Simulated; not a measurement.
**C₆H₁₅FO₃Sn: one molecule under many settings**

How do the results and run time of C₆H₁₅FO₃Sn respond when the settings are drawn wide?

The runs use an electronic-structure code, Gaussian basis; the settings change from run to run.

**1. The geometry**

An earlier PBE0-D4 in a triple-zeta def2 set relaxation fixed the geometry. Sn takes a core potential in def2 sets; no spin-orbit term is included.

SMILES `CC[O][Sn]([F])([O]CC)[O]CC`, 26 atoms, charge 0, spin multiplicity 1.

Atoms are counted from 1 here; the program's logs count them from 0.

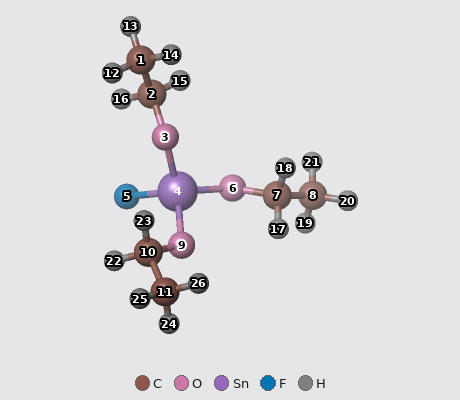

The structure; carbon brown, oxygen pink, tin purple, fluorine blue, hydrogen grey; atoms are numbered from 1 in the order of the file.

As a file:

| atom | x (Å) | y (Å) | z (Å) |
| --- | --- | --- | --- |
| C1 | 0.8732 | 2.3077 | 3.0898 |
| C2 | -0.0507 | 2.1093 | 1.9144 |
| O3 | 0.1682 | 0.8063 | 1.3873 |
| Sn4 | -0.9353 | 0.1181 | -0.0506 |
| F5 | -2.7454 | 0.4685 | 0.4405 |
| O6 | -0.7030 | 0.9807 | -1.7635 |
| C7 | 0.4177 | 0.6545 | -2.5790 |
| C8 | 0.2658 | 1.3716 | -3.8968 |
| O9 | -0.5980 | -1.7757 | -0.2260 |
| C10 | -0.5341 | -2.6127 | 0.9243 |
| C11 | -0.0299 | -3.9679 | 0.4963 |
| H12 | 0.6682 | 1.5683 | 3.8664 |
| H13 | 0.7364 | 3.3050 | 3.5156 |
| H14 | 1.9150 | 2.2025 | 2.7804 |
| H15 | 0.1484 | 2.8689 | 1.1468 |
| H16 | -1.0947 | 2.2269 | 2.2301 |
| H17 | 0.4750 | -0.4289 | -2.7416 |
| H18 | 1.3501 | 0.9638 | -2.0879 |
| H19 | -0.6504 | 1.0563 | -4.3994 |
| H20 | 1.1147 | 1.1500 | -4.5488 |
| H21 | 0.2193 | 2.4512 | -3.7418 |
| H22 | -1.5297 | -2.7059 | 1.3763 |
| H23 | 0.1335 | -2.1813 | 1.6805 |
| H24 | -0.6951 | -4.4045 | -0.2512 |
| H25 | 0.0178 | -4.6427 | 1.3549 |
| H26 | 0.9691 | -3.8863 | 0.0635 |

**2. RPA/ANO-RCC-VTZP**

Options: coordinates scaled by 0.92.

Input file in.yaml:

```yaml
crystal:
  periodic: [false, false, false]
  atoms:
    - {symbol: C, position_ang: [0.803342, 2.123092, 2.842582]}
    - {symbol: C, position_ang: [-0.046609, 1.940591, 1.761234]}
    - {symbol: O, position_ang: [0.154745, 0.741820, 1.276282]}
    - {symbol: Sn, position_ang: [-0.860518, 0.108694, -0.046529]}
    - {symbol: F, position_ang: [-2.525737, 0.431028, 0.405234]}
    - {symbol: O, position_ang: [-0.646773, 0.902260, -1.622458]}
    - {symbol: C, position_ang: [0.384275, 0.602165, -2.372682]}
    - {symbol: C, position_ang: [0.244544, 1.261887, -3.585085]}
    - {symbol: O, position_ang: [-0.550169, -1.633673, -0.207913]}
    - {symbol: C, position_ang: [-0.491361, -2.403683, 0.850327]}
    - {symbol: C, position_ang: [-0.027519, -3.650452, 0.456599]}
    - {symbol: H, position_ang: [0.614739, 1.442831, 3.557076]}
    - {symbol: H, position_ang: [0.677478, 3.040619, 3.234351]}
    - {symbol: H, position_ang: [1.761778, 2.026281, 2.558000]}
    - {symbol: H, position_ang: [0.136506, 2.639342, 1.055015]}
    - {symbol: H, position_ang: [-1.007097, 2.048749, 2.051694]}
    - {symbol: H, position_ang: [0.437008, -0.394622, -2.522316]}
    - {symbol: H, position_ang: [1.242079, 0.886687, -1.920833]}
    - {symbol: H, position_ang: [-0.598395, 0.971820, -4.047441]}
    - {symbol: H, position_ang: [1.025495, 1.058010, -4.184917]}
    - {symbol: H, position_ang: [0.201763, 2.255136, -3.442460]}
    - {symbol: H, position_ang: [-1.407313, -2.489450, 1.266152]}
    - {symbol: H, position_ang: [0.122805, -2.006757, 1.546029]}
    - {symbol: H, position_ang: [-0.639474, -4.052145, -0.231066]}
    - {symbol: H, position_ang: [0.016363, -4.271246, 1.246479]}
    - {symbol: H, position_ang: [0.891566, -3.575395, 0.058435]}
basis:
  gaussian: {orbitals: ANO-RCC-VTZP}
hamiltonian: {xc: {name: HF}}
correlation: {method: rpa}
```

Started as:

```bash
$ dft run in.yaml --threads 11 --pin off --events-out ev --progress --plain --max-ram 120832MiB --backend cuda --devices 0, --max-vram 75GiB
```

Output:

```text
Functional definition: HF
  name "HF"
  cite "Fock, Z. Phys. 61, 126 (1930) doi:10.1007/BF01340294"
  parent pbe
  exchange = exact_x
  correlation = 0
3447 factors; integrals over basis functions are off by at most 1.0e-3 eV
mean field evaluation 1: about -183234.0512 eV, gradient 7.6e1 eV
mean field evaluation 2: about -183234.4698 eV, gradient 7.6e1 eV
mean field evaluation 4: about -183245.4494 eV, gradient 7.5e0 eV
mean field evaluation 8: about -183245.5909 eV, gradient 5.3e-1 eV
mean field -183245.59162517 eV, -6734.1512839020 hartree, gradient 1.7e-6 eV, S^2 0.000000; 0 other end points of the search recorded, 0 dependent functions left out
28 core orbitals not correlated: weight in the atoms' cores, before any rotation towards them, 1.000 or more for the frozen orbitals, at most 0.000 for the correlated occupied ones
reference -183245.59162517 eV, -6734.1512839020 hartree; 39, 39 occupied and 511, 511 virtual orbitals, 3447 factors
Total energy: -183325.09172646 eV, -6737.0728587371 hartree
Relativity: scalar
```

Run time: 13 s. Hardware: 1 × H100 with 11 threads of AMD EPYC 7R13, shared host; peak host memory 5.5 GiB.

**3. B3LYP5/def2-TZVPP**

This run has atoms shaken by 0.08 Å, a point charge of -1.00 e beside it, the search for lower states set to light.

Input file in.yaml:

```yaml
crystal:
  periodic: [false, false, false]
  atoms:
    - {symbol: C, position_ang: [0.912272, 2.303190, 3.157638]}
    - {symbol: C, position_ang: [-0.103837, 2.132688, 1.872399]}
    - {symbol: O, position_ang: [0.059987, 0.759053, 1.429975]}
    - {symbol: Sn, position_ang: [-0.896583, 0.158090, 0.030533]}
    - {symbol: F, position_ang: [-2.691273, 0.464756, 0.405079]}
    - {symbol: O, position_ang: [-0.568706, 1.008189, -1.790325]}
    - {symbol: C, position_ang: [0.327705, 0.703723, -2.659349]}
    - {symbol: C, position_ang: [0.316713, 1.463484, -3.964603]}
    - {symbol: O, position_ang: [-0.723181, -1.851758, -0.294044]}
    - {symbol: C, position_ang: [-0.418797, -2.729433, 1.048960]}
    - {symbol: C, position_ang: [0.005530, -3.983027, 0.424414]}
    - {symbol: H, position_ang: [0.706000, 1.553902, 3.920015]}
    - {symbol: H, position_ang: [0.751740, 3.334716, 3.658189]}
    - {symbol: H, position_ang: [1.925663, 2.187033, 2.758323]}
    - {symbol: H, position_ang: [0.292881, 2.867014, 1.154012]}
    - {symbol: H, position_ang: [-1.188806, 2.192087, 2.212796]}
    - {symbol: H, position_ang: [0.429628, -0.384004, -2.722342]}
    - {symbol: H, position_ang: [1.341897, 0.942481, -2.049630]}
    - {symbol: H, position_ang: [-0.658153, 1.042522, -4.357139]}
    - {symbol: H, position_ang: [1.040983, 1.206694, -4.638011]}
    - {symbol: H, position_ang: [0.264224, 2.329514, -3.818760]}
    - {symbol: H, position_ang: [-1.424017, -2.658098, 1.346621]}
    - {symbol: H, position_ang: [-0.023045, -2.054533, 1.719173]}
    - {symbol: H, position_ang: [-0.668421, -4.486878, -0.254524]}
    - {symbol: H, position_ang: [0.052913, -4.761111, 1.436862]}
    - {symbol: H, position_ang: [0.929943, -3.938635, -0.001744]}
basis:
  gaussian: {orbitals: def2-TZVPP, point_charges: [{charge: -1.00, position_ang: [6.667, 0.548, -0.668]}]}
hamiltonian: {xc: {name: B3LYP5}}
scf: {lower_state_search: light}
output: {forces: true}
```

The command is unchanged.

Output, shortened:

```text
Functional definition: B3LYP5
  name "B3LYP5"
  cite "Stephens, Devlin, Chabalowski & Frisch, J. Phys. Chem. 98, 11623 (1994) doi:10.1021/j100096a001"
  cite "Becke, Phys. Rev. A 38, 3098 (1988) doi:10.1103/PhysRevA.38.3098"
  cite "Lee, Yang & Parr, Phys. Rev. B 37, 785 (1988) doi:10.1103/PhysRevB.37.785"
  cite "Vosko, Wilk & Nusair, Can. J. Phys. 58, 1200 (1980) doi:10.1139/p80-159"
[...]
3006 factors; their error is unknown
[...]
mean field -21151.41491106 eV, -777.3001610375 hartree, gradient 8.2e-5 eV, S^2 0.000000; 0 other end points of the search recorded, 0 dependent functions left out
[...]
reference -21151.41538273 eV, -777.3001783710 hartree; 53, 53 occupied and 517, 517 virtual orbitals, 3006 factors
Total energy: -21151.41538273 eV, -777.3001783710 hartree
Atom 0 at     0.912272     2.303190     3.157638 Å, force    -1.674616     1.205952    -0.920789 eV/Å
[...]
Atom 16 at     0.429628    -0.384004    -2.722342 Å, force    -0.076520    -0.189829    -1.092210 eV/Å
Atom 17 at     1.341897     0.942481    -2.049630 Å, force    -0.808198    -0.326511    -1.867194 eV/Å
Atom 18 at    -0.658153     1.042522    -4.357139 Å, force     0.658775     1.050938    -0.415262 eV/Å
Atom 19 at     1.040983     1.206694    -4.638011 Å, force     2.122405    -0.822259    -1.383577 eV/Å
Atom 20 at     0.264224     2.329514    -3.818760 Å, force    -0.835885    12.967651     2.015507 eV/Å
Atom 21 at    -1.424017    -2.658098     1.346621 Å, force    -1.516681    -1.317090     0.837830 eV/Å
Atom 22 at    -0.023045    -2.054533     1.719173 Å, force     2.717678     0.475602     1.363771 eV/Å
Atom 23 at    -0.668421    -4.486878    -0.254524 Å, force    -0.566957     0.536442    -0.006160 eV/Å
Atom 24 at     0.052913    -4.761111     1.436862 Å, force     0.240999     1.598743    -2.745621 eV/Å
Atom 25 at     0.929943    -3.938635    -0.001744 Å, force     2.633140     0.124112    -0.967503 eV/Å
Dipole moment:     0.685303     0.018088     0.526530 e Å
```

Wall time 2.4 s (1 × H100 with 11 threads of AMD EPYC 7R13, shared host).

Largest force 13.667 eV/Å, dipole 4.15 D.

**4. B97/ANO-RCC-VTZP**

Set apart from the defaults: multiplicity 3, atoms shaken by 0.08 Å.

Input file in.yaml:

```yaml
crystal:
  periodic: [false, false, false]
  atoms:
    - {symbol: C, position_ang: [0.848250, 2.413732, 3.094996]}
    - {symbol: C, position_ang: [-0.058777, 2.014115, 1.911804]}
    - {symbol: O, position_ang: [0.239252, 0.726024, 1.246567]}
    - {symbol: Sn, position_ang: [-0.980608, 0.238158, 0.051734]}
    - {symbol: F, position_ang: [-2.794874, 0.478362, 0.323803]}
    - {symbol: O, position_ang: [-0.623094, 0.825489, -1.669257]}
    - {symbol: C, position_ang: [0.334458, 0.669661, -2.698656]}
    - {symbol: C, position_ang: [0.363932, 1.379912, -3.807120]}
    - {symbol: O, position_ang: [-0.575393, -1.877273, -0.143209]}
    - {symbol: C, position_ang: [-0.521734, -2.445480, 0.877459]}
    - {symbol: C, position_ang: [0.021302, -4.006975, 0.495573]}
    - {symbol: H, position_ang: [0.745827, 1.705164, 3.766081]}
    - {symbol: H, position_ang: [0.629797, 3.214222, 3.636893]}
    - {symbol: H, position_ang: [1.739837, 2.196476, 2.906260]}
    - {symbol: H, position_ang: [0.131043, 2.988640, 1.327770]}
    - {symbol: H, position_ang: [-0.919805, 2.231074, 2.167154]}
    - {symbol: H, position_ang: [0.470869, -0.490885, -2.759676]}
    - {symbol: H, position_ang: [1.335189, 0.843234, -2.096646]}
    - {symbol: H, position_ang: [-0.579533, 1.130952, -4.548054]}
    - {symbol: H, position_ang: [1.047002, 1.156253, -4.751530]}
    - {symbol: H, position_ang: [0.111918, 2.615683, -3.758701]}
    - {symbol: H, position_ang: [-1.547810, -2.659504, 1.403120]}
    - {symbol: H, position_ang: [0.094991, -2.139263, 1.588646]}
    - {symbol: H, position_ang: [-0.600928, -4.307623, -0.349399]}
    - {symbol: H, position_ang: [0.077821, -4.747390, 1.223993]}
    - {symbol: H, position_ang: [0.974620, -3.902699, 0.073945]}
basis:
  gaussian: {orbitals: ANO-RCC-VTZP}
magnetization: {spin_polarized: true, initial_magnetization: 2}
hamiltonian: {xc: {name: B97}}
output: {forces: true}
```

Launched as before.

Output, shortened:

```text
Functional definition: B97
  name "B97"
  cite "Becke, J. Chem. Phys. 107, 8554 (1997) doi:10.1063/1.475007"
[...]
      + integral(e_c_pw_opposite_spin*poly(b97_u_opposite, cos0, cos1, cos2))
3780 factors; their error is unknown
[...]
mean field -183393.45673212 eV, -6739.5852263557 hartree, gradient 1.1e-5 eV, S^2 2.006761; 6 other end points of the search recorded, 0 dependent functions left out
[...]
reference -183393.45683823 eV, -6739.5852302553 hartree; 68, 66 occupied and 510, 512 virtual orbitals, 3780 factors
Total energy: -183393.45683823 eV, -6739.5852302553 hartree
Relativity: scalar
Atom 0 at     0.848250     2.413732     3.094996 Å, force    -5.507096    -1.964562    -2.589896 eV/Å
Atom 1 at    -0.058777     2.014115     1.911804 Å, force     9.329487     1.714675    -2.611011 eV/Å
[...]
Atom 16 at     0.470869    -0.490885    -2.759676 Å, force    -0.357090     1.493390    -0.795477 eV/Å
Atom 17 at     1.335189     0.843234    -2.096646 Å, force    -0.934267    -0.032333    -0.958134 eV/Å
Atom 18 at    -0.579533     1.130952    -4.548054 Å, force     1.134395     0.341269     1.871885 eV/Å
Atom 19 at     1.047002     1.156253    -4.751530 Å, force    -0.176734     0.445322     2.772754 eV/Å
Atom 20 at     0.111918     2.615683    -3.758701 Å, force     1.291071    -3.257065     0.292169 eV/Å
Atom 21 at    -1.547810    -2.659504     1.403120 Å, force     0.682463    -0.305540    -0.644850 eV/Å
Atom 22 at     0.094991    -2.139263     1.588646 Å, force     2.953845     1.876116     3.600049 eV/Å
Atom 23 at    -0.600928    -4.307623    -0.349399 Å, force    -0.289393    -0.164240     0.278691 eV/Å
Atom 24 at     0.077821    -4.747390     1.223993 Å, force    -0.397560    -0.921941     1.805089 eV/Å
Atom 25 at     0.974620    -3.902699     0.073945 Å, force     1.611859     0.678203    -0.402054 eV/Å
Dipole moment:     0.694539    -0.556365    -0.004151 e Å
```

It took 17 s on 1 × H100 with 11 threads of AMD EPYC 7R13, shared host; peak host memory 2.5 GiB.

Largest force 13.692 eV/Å, dipole 4.27 D, ⟨S²⟩ 2.007.

**5. revPBE0/def2-SVP**

Set apart from the defaults: D3(BJ) with three-body dispersion.

Input file in.yaml:

```yaml
crystal:
  periodic: [false, false, false]
  atoms:
    - {symbol: C, position_ang: [0.873198, 2.307709, 3.089763]}
    - {symbol: C, position_ang: [-0.050662, 2.109338, 1.914385]}
    - {symbol: O, position_ang: [0.168201, 0.806326, 1.387263]}
    - {symbol: Sn, position_ang: [-0.935345, 0.118146, -0.050574]}
    - {symbol: F, position_ang: [-2.745367, 0.468509, 0.440472]}
    - {symbol: O, position_ang: [-0.703014, 0.980717, -1.763541]}
    - {symbol: C, position_ang: [0.417690, 0.654528, -2.579002]}
    - {symbol: C, position_ang: [0.265809, 1.371617, -3.896832]}
    - {symbol: O, position_ang: [-0.598010, -1.775731, -0.225992]}
    - {symbol: C, position_ang: [-0.534088, -2.612699, 0.924268]}
    - {symbol: C, position_ang: [-0.029912, -3.967882, 0.496303]}
    - {symbol: H, position_ang: [0.668195, 1.568294, 3.866386]}
    - {symbol: H, position_ang: [0.736389, 3.305020, 3.515599]}
    - {symbol: H, position_ang: [1.914976, 2.202479, 2.780435]}
    - {symbol: H, position_ang: [0.148377, 2.868850, 1.146755]}
    - {symbol: H, position_ang: [-1.094671, 2.226901, 2.230102]}
    - {symbol: H, position_ang: [0.475009, -0.428937, -2.741648]}
    - {symbol: H, position_ang: [1.350086, 0.963791, -2.087862]}
    - {symbol: H, position_ang: [-0.650429, 1.056326, -4.399392]}
    - {symbol: H, position_ang: [1.114668, 1.150011, -4.548823]}
    - {symbol: H, position_ang: [0.219308, 2.451234, -3.741804]}
    - {symbol: H, position_ang: [-1.529688, -2.705924, 1.376252]}
    - {symbol: H, position_ang: [0.133484, -2.181257, 1.680466]}
    - {symbol: H, position_ang: [-0.695080, -4.404505, -0.251159]}
    - {symbol: H, position_ang: [0.017786, -4.642659, 1.354868]}
    - {symbol: H, position_ang: [0.969093, -3.886299, 0.063516]}
basis:
  gaussian: {orbitals: def2-SVP}
hamiltonian: {xc: {name: revPBE0}, dispersion: d3bjatm}
output: {forces: true}
```

Started as:

```bash
$ dft run in.yaml --threads 11 --pin off --events-out ev --progress --plain --max-ram 120832MiB --backend cpu
```

Output, shortened:

```text
Functional definition: revPBE0
  name "revPBE0"
  cite "Zhang & Yang, Phys. Rev. Lett. 80, 890 (1998) doi:10.1103/PhysRevLett.80.890"
  cite "Adamo & Barone, J. Chem. Phys. 110, 6158 (1999) doi:10.1063/1.478522"
  cite "Perdew, Burke & Ernzerhof, Phys. Rev. Lett. 77, 3865 (1996) doi:10.1103/PhysRevLett.77.3865"
[...]
2508 factors; integrals over basis functions are off by at most 1.2e-3 eV
[...]
mean field -21139.73826024 eV, -776.8710520346 hartree, gradient 3.5e-5 eV, S^2 0.000000; 0 other end points of the search recorded, 0 dependent functions left out
[...]
reference -21139.73831765 eV, -776.8710541445 hartree; 53, 53 occupied and 188, 188 virtual orbitals, 2508 factors
Total energy: -21140.93785402 eV, -776.9151362929 hartree
Atom 0 at     0.873198     2.307709     3.089763 Å, force    -0.099544     0.054068    -0.084317 eV/Å
[...]
Atom 16 at     0.475009    -0.428937    -2.741648 Å, force     0.039566    -0.281617    -0.035862 eV/Å
Atom 17 at     1.350086     0.963791    -2.087862 Å, force     0.258068     0.060413     0.118298 eV/Å
Atom 18 at    -0.650429     1.056326    -4.399392 Å, force    -0.249199    -0.078401    -0.124217 eV/Å
Atom 19 at     1.114668     1.150011    -4.548823 Å, force     0.211579    -0.047051    -0.180817 eV/Å
Atom 20 at     0.219308     2.451234    -3.741804 Å, force    -0.023184     0.283507     0.045053 eV/Å
Atom 21 at    -1.529688    -2.705924     1.376252 Å, force    -0.253734    -0.028720     0.147338 eV/Å
Atom 22 at     0.133484    -2.181257     1.680466 Å, force     0.153822     0.112791     0.214213 eV/Å
Atom 23 at    -0.695080    -4.404505    -0.251159 Å, force    -0.170818    -0.107799    -0.204999 eV/Å
Atom 24 at     0.017786    -4.642659     1.354868 Å, force     0.018456    -0.186942     0.210815 eV/Å
Atom 25 at     0.969093    -3.886299     0.063516 Å, force     0.258873     0.028517    -0.123846 eV/Å
Dipole moment:     0.458779    -0.034735     0.089577 e Å
```

Run time: 2.8 s. Hardware: 11 threads of AMD EPYC 7R13, shared host.

Largest force 0.720 eV/Å, dipole 2.25 D.

**6. r2SCAN50/def2-SVP**

This run has a grid of angular degree 47.

Changes to in.yaml since step 5:

```diff
@@ -30,4 +30,4 @@
 basis:
-  gaussian: {orbitals: def2-SVP}
-hamiltonian: {xc: {name: revPBE0}, dispersion: d3bjatm}
+  gaussian: {orbitals: def2-SVP, final_grid: {core_spheres: 20, valence_spheres: 16, degree: 47}}
+hamiltonian: {xc: {name: r2SCAN50}}
 output: {forces: true}
```

The command is unchanged.

Output, shortened:

```text
Functional definition: r2SCAN50
  name "r2SCAN50"
  cite "Bursch, Neugebauer, Ehlert & Grimme, J. Chem. Phys. 156, 134105 (2022) doi:10.1063/5.0086040"
  cite "Furness, Kaplan, Ning, Perdew & Sun, J. Phys. Chem. Lett. 11, 8208 (2020) doi:10.1021/acs.jpclett.0c02405"
  cite "Furness, Kaplan, Ning, Perdew & Sun, J. Phys. Chem. Lett. 11, 9248 (2020) doi:10.1021/acs.jpclett.0c03077"
  parent r2scan
[...]
2508 factors; integrals over basis functions are off by at most 1.2e-3 eV
[...]
mean field -21134.60554648 eV, -776.6824282828 hartree, gradient 3.0e-5 eV, S^2 0.000000; 0 other end points of the search recorded, 0 dependent functions left out
[...]
reference -21134.60555733 eV, -776.6824286817 hartree; 53, 53 occupied and 188, 188 virtual orbitals, 2508 factors
Total energy: -21134.60555733 eV, -776.6824286817 hartree
[...]
Atom 16 at     0.475009    -0.428937    -2.741648 Å, force    -0.013780     0.055067     0.027027 eV/Å
Atom 17 at     1.350086     0.963791    -2.087862 Å, force    -0.058594    -0.017677    -0.025238 eV/Å
Atom 18 at    -0.650429     1.056326    -4.399392 Å, force     0.028393     0.011038     0.045373 eV/Å
Atom 19 at     1.114668     1.150011    -4.548823 Å, force    -0.044331     0.016507     0.020698 eV/Å
Atom 20 at     0.219308     2.451234    -3.741804 Å, force    -0.010694    -0.052562     0.014835 eV/Å
Atom 21 at    -1.529688    -2.705924     1.376252 Å, force     0.056323     0.006690    -0.027765 eV/Å
Atom 22 at     0.133484    -2.181257     1.680466 Å, force    -0.038863     0.000246    -0.047847 eV/Å
Atom 23 at    -0.695080    -4.404505    -0.251159 Å, force     0.025063     0.043378     0.024647 eV/Å
Atom 24 at     0.017786    -4.642659     1.354868 Å, force     0.002983     0.022395    -0.046619 eV/Å
Atom 25 at     0.969093    -3.886299     0.063516 Å, force    -0.050670     0.018806     0.010298 eV/Å
Dipole moment:     0.491174    -0.034644     0.101058 e Å
```

It took 4.7 s on 11 threads of AMD EPYC 7R13, shared host.

Largest force 0.656 eV/Å, dipole 2.41 D.

**7. wB97X-V/STO-3G**

This run has coordinates scaled by 1.05, a point charge of -1.00 e beside it.

Input file in.yaml:

```yaml
crystal:
  periodic: [false, false, false]
  atoms:
    - {symbol: C, position_ang: [0.916858, 2.423094, 3.244251]}
    - {symbol: C, position_ang: [-0.053195, 2.214805, 2.010104]}
    - {symbol: O, position_ang: [0.176611, 0.846642, 1.456627]}
    - {symbol: Sn, position_ang: [-0.982113, 0.124053, -0.053103]}
    - {symbol: F, position_ang: [-2.882635, 0.491934, 0.462496]}
    - {symbol: O, position_ang: [-0.738165, 1.029753, -1.851718]}
    - {symbol: C, position_ang: [0.438574, 0.687254, -2.707953]}
    - {symbol: C, position_ang: [0.279100, 1.440197, -4.091674]}
    - {symbol: O, position_ang: [-0.627911, -1.864518, -0.237292]}
    - {symbol: C, position_ang: [-0.560792, -2.743334, 0.970481]}
    - {symbol: C, position_ang: [-0.031408, -4.166276, 0.521118]}
    - {symbol: H, position_ang: [0.701604, 1.646709, 4.059706]}
    - {symbol: H, position_ang: [0.773208, 3.470271, 3.691379]}
    - {symbol: H, position_ang: [2.010725, 2.312603, 2.919456]}
    - {symbol: H, position_ang: [0.155795, 3.012293, 1.204093]}
    - {symbol: H, position_ang: [-1.149405, 2.338246, 2.341607]}
    - {symbol: H, position_ang: [0.498759, -0.450384, -2.878730]}
    - {symbol: H, position_ang: [1.417591, 1.011980, -2.192256]}
    - {symbol: H, position_ang: [-0.682951, 1.109142, -4.619362]}
    - {symbol: H, position_ang: [1.170402, 1.207511, -4.776264]}
    - {symbol: H, position_ang: [0.230273, 2.573796, -3.928894]}
    - {symbol: H, position_ang: [-1.606173, -2.841220, 1.445065]}
    - {symbol: H, position_ang: [0.140158, -2.290320, 1.764490]}
    - {symbol: H, position_ang: [-0.729834, -4.624730, -0.263717]}
    - {symbol: H, position_ang: [0.018675, -4.874792, 1.422612]}
    - {symbol: H, position_ang: [1.017548, -4.080614, 0.066692]}
basis:
  gaussian: {orbitals: STO-3G, point_charges: [{charge: -1.00, position_ang: [5.051, 0.922, -0.026]}]}
hamiltonian: {xc: {name: wB97X-V}}
```

Same command.

Output, shortened:

```text
Functional definition: wB97X-V
  name "wB97X-V"
  cite "Mardirossian & Head-Gordon, Phys. Chem. Chem. Phys. 16, 9904 (2014) doi:10.1039/C3CP54374A"
  cite "Becke, J. Chem. Phys. 107, 8554 (1997) doi:10.1063/1.475007"
  cite "Vydrov & Van Voorhis, J. Chem. Phys. 133, 244103 (2010) doi:10.1063/1.3521275"
[...]
      + integral(e_c_pw_opposite_spin*poly(b97_u_opposite, cos0, cos1)) + vv10(b, c)
1306 factors; integrals over basis functions are off by at most 4.6e-5 eV
403 factors; integrals over basis functions are off by at most 1.8e-6 eV
[...]
mean field -177437.97745438 eV, -6520.7253996678 hartree, gradient 1.8e-5 eV, S^2 0.000000; 0 other end points of the search recorded, 0 dependent functions left out
reference -177437.97745215 eV, -6520.7253995855 hartree; 67, 67 occupied and 25, 25 virtual orbitals, 1306 factors
Total energy: -177437.97745215 eV, -6520.7253995855 hartree
```

Wall time 2.5 s (11 threads of AMD EPYC 7R13, shared host).

(Continued in part 2 of 2.)
